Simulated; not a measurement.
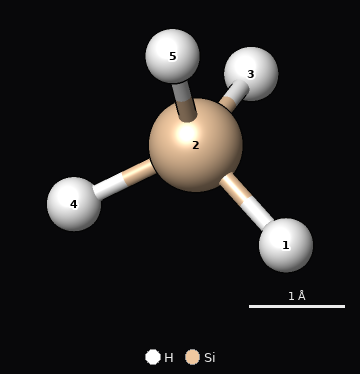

Fig. 1: The input geometry (ball-and-stick view, seen at a tilt; atoms are numbered from 1 in the order of the input). Bond lengths as drawn: H–Si 1.48 to 1.49 Å.

**SiH4: geometry relaxation**

SiH4, computed with RKS PBE0-D4/def2-TZVP.

Figures and captions count atoms from 1; the log counts them from 0 in places.

The program's output
```
Functional definition: PBE0
  name "PBE0"
  cite "Adamo & Barone, J. Chem. Phys. 110, 6158 (1999) doi:10.1063/1.478522"
  cite "Perdew, Burke & Ernzerhof, Phys. Rev. Lett. 77, 3865 (1996) doi:10.1103/PhysRevLett.77.3865"
  parent pbe
  parameter a = 0.25
  parameter kappa = 0.804
  parameter beta = 0.06672455060314922
  exchange = (1 - a)*pbe_x(kappa = kappa, mu = beta*pi^2/3) + a*exact_x
  correlation = pbe_c(beta = beta)
444 factors; their error is unknown
mean field evaluation 1: about -7938.7879 eV, gradient 8.5e0 eV
mean field evaluation 2: about -7939.0065 eV, gradient 3.9e0 eV
mean field evaluation 4: about -7939.0510 eV, gradient 7.9e-2 eV
mean field evaluation 8: about -7939.0853 eV, gradient 4.3e-4 eV
mean field -7939.08528522 eV, -291.7560029266 hartree, gradient 8.2e-5 eV, S^2 0.000000; 0 other end points of the search recorded, 0 dependent functions left out
the calculation of the forces begins
reference -7939.08531152 eV, -291.7560038931 hartree; 9, 9 occupied and 52, 52 virtual orbitals, 444 factors
relax step   1: F+E_penalty+E_count = -7939.11986688 eV  Δ(F+E_penalty+E_count) = +0.000e0 eV  max|allowed force component| = 4.608e-2 eV/Å  Δτ_max = 0.0000 Å  (17 SCF iters, accepted)
these checks for a lower state are left out or cut short: starts, cluster_reference, orbital_swaps, neighbouring_geometries, increment
444 factors; their error is unknown
mean field evaluation 16: about -7939.0854 eV, gradient 2.0e-5 eV
mean field -7939.08539341 eV, -291.7560069023 hartree, gradient 2.0e-5 eV, S^2 0.000000; 0 other end points of the search recorded, 0 dependent functions left out
the calculation of the forces begins
reference -7939.08541971 eV, -291.7560078688 hartree; 9, 9 occupied and 52, 52 virtual orbitals, 444 factors
relax step   2: F+E_penalty+E_count = -7939.11997490 eV  Δ(F+E_penalty+E_count) = -1.080e-4 eV  max|allowed force component| = 7.541e-3 eV/Å  Δτ_max = 0.0035 Å  (17 SCF iters, accepted)
these checks for a lower state are left out or cut short: starts, cluster_reference, orbital_swaps, neighbouring_geometries, increment
444 factors; their error is unknown
mean field -7939.08540059 eV, -291.7560071663 hartree, gradient 2.8e-5 eV, S^2 0.000000; 0 other end points of the search recorded, 0 dependent functions left out
the calculation of the forces begins
reference -7939.08542689 eV, -291.7560081328 hartree; 9, 9 occupied and 52, 52 virtual orbitals, 444 factors
relax step   3: F+E_penalty+E_count = -7939.11998198 eV  Δ(F+E_penalty+E_count) = -7.083e-6 eV  max|allowed force component| = 4.231e-4 eV/Å  Δτ_max = 0.0008 Å  (14 SCF iters, accepted)
444 factors; their error is unknown
mean field evaluation 32: about -7939.0854 eV, gradient 2.9e-5 eV
```

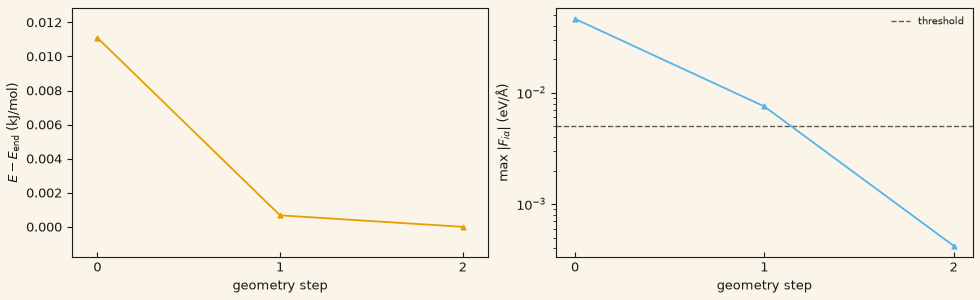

Fig. 2: Progress of the relaxation, step by step (the first geometry is step 0 here and step 1 in the log). Over 2 geometry steps the energy falls by 0.01 kJ/mol. The largest force component goes from 0.046 to 0.00042 eV/Å. The atoms keep their places after the best rigid fit (all moves are under 0.005 Å).

```
mean field -7939.08540059 eV, -291.7560071663 hartree, gradient 2.8e-5 eV, S^2 0.000000; 1 other end points of the search recorded, 0 dependent functions left out
the calculation of the forces begins
reference -7939.08542689 eV, -291.7560081328 hartree; 9, 9 occupied and 52, 52 virtual orbitals, 444 factors
Total energy: -7939.12000828 eV, -291.7572789754 hartree
Atom 0 at     0.853307    -0.219769    -1.815273 Å, force     0.000118    -0.000364     0.000122 eV/Å
Atom 1 at     0.537180     1.200985    -2.108364 Å, force    -0.000029    -0.000015    -0.000032 eV/Å
Atom 2 at     1.511930     1.731601    -3.094615 Å, force     0.000279     0.000156    -0.000228 eV/Å
Atom 3 at    -0.834856     1.297526    -2.667442 Å, force    -0.000423     0.000050    -0.000164 eV/Å
Atom 4 at     0.618312     1.994569    -0.856155 Å, force     0.000055     0.000174     0.000302 eV/Å
Dipole moment:     0.000006     0.000002     0.000006 e Å
```

Trajectory as extended XYZ (Å, eV, eV/Å), 3 frames, from step=1 to step=3
```
5
Properties=species:S:1:pos:R:3:forces:R:3 step=1 energy=-7939.11987
H     0.8548   -0.2193   -1.8134   -0.0107  -0.0001  -0.0115
Si    0.5350    1.2002   -2.1104    0.0461   0.0152   0.0401
H     1.5129    1.7322   -3.0933   -0.0116  -0.0059  -0.0055
H    -0.8365    1.2985   -2.6678   -0.0132  -0.0040  -0.0091
H     0.6198    1.9933   -0.8569   -0.0107  -0.0052  -0.0139
5
Properties=species:S:1:pos:R:3:forces:R:3 step=2 energy=-7939.11997
H     0.8529   -0.2200   -1.8157    0.0016   0.0023   0.0020
Si    0.5374    1.2011   -2.1081    0.0042   0.0006   0.0027
H     1.5117    1.7315   -3.0951    0.0001   0.0000   0.0035
H    -0.8342    1.2973   -2.6673   -0.0075   0.0016  -0.0022
H     0.6179    1.9951   -0.8556    0.0016  -0.0045  -0.0060
5
Properties=species:S:1:pos:R:3:forces:R:3 step=3 energy=-7939.11998
H     0.8533   -0.2198   -1.8153    0.0001  -0.0004   0.0001
Si    0.5372    1.2010   -2.1084    0.0000   0.0000   0.0000
H     1.5119    1.7316   -3.0946    0.0003   0.0002  -0.0002
H    -0.8349    1.2975   -2.6674   -0.0004   0.0001  -0.0002
H     0.6183    1.9946   -0.8562    0.0001   0.0002   0.0003
```

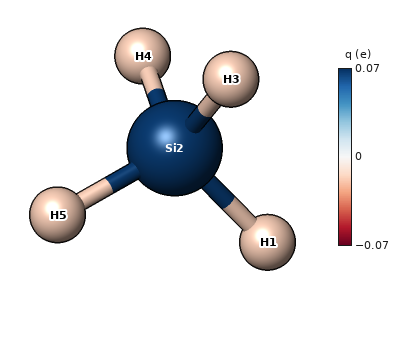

Fig. 3: Mulliken charges, as the colour of each atom (ball-and-stick view, seen at a tilt; atoms are numbered from 1 in the order of the input; Mulliken charges depend strongly on the basis). By element: H −0.02 and Si +0.07 e.

The run was set up as follows.

Input
```yaml
crystal:
  periodic: [false, false, false]
  atoms:
    - {symbol: H, position_ang: [0.854766, -0.219258, -1.813433]}
    - {symbol: Si, position_ang: [0.534981, 1.200158, -2.110398]}
    - {symbol: H, position_ang: [1.512882, 1.732249, -3.093303]}
    - {symbol: H, position_ang: [-0.836522, 1.298450, -2.667765]}
    - {symbol: H, position_ang: [0.619765, 1.993312, -0.856949]}
basis:
  gaussian: {orbitals: def2-TZVP}
hamiltonian: {xc: pbe0, dispersion: d4}
relax: {f_tol: 0.005, max_steps: 200}
```

Launch command:
```bash
dft run in.yaml --threads 8 --pin off --events-out ev --progress --plain --max-ram 19148MiB
```

Results in brief

| quantity | value |
| --- | --- |
| outcome | converged |
| total energy | −7939.1200 eV |
| mean-field energy | −7939.0854 eV |
| dispersion energy | −0.0346 eV |
| SCF solution under orbital rotations | stable |
| largest force (length of the vector) at the end | under 0.001 eV/Å |
| dipole moment | 0.00 D |
| hardware | 8 threads of AMD EPYC, 31 GiB of memory available, shared host |
| peak memory | 0.57 GiB |

Run time: the PBE0-D4/def2-TZVP relaxation behind this (5 atoms in its input) needed 0.35 s on 8 threads of AMD EPYC 9R45. The machine was shared, so the time is rough. The program was a development build.
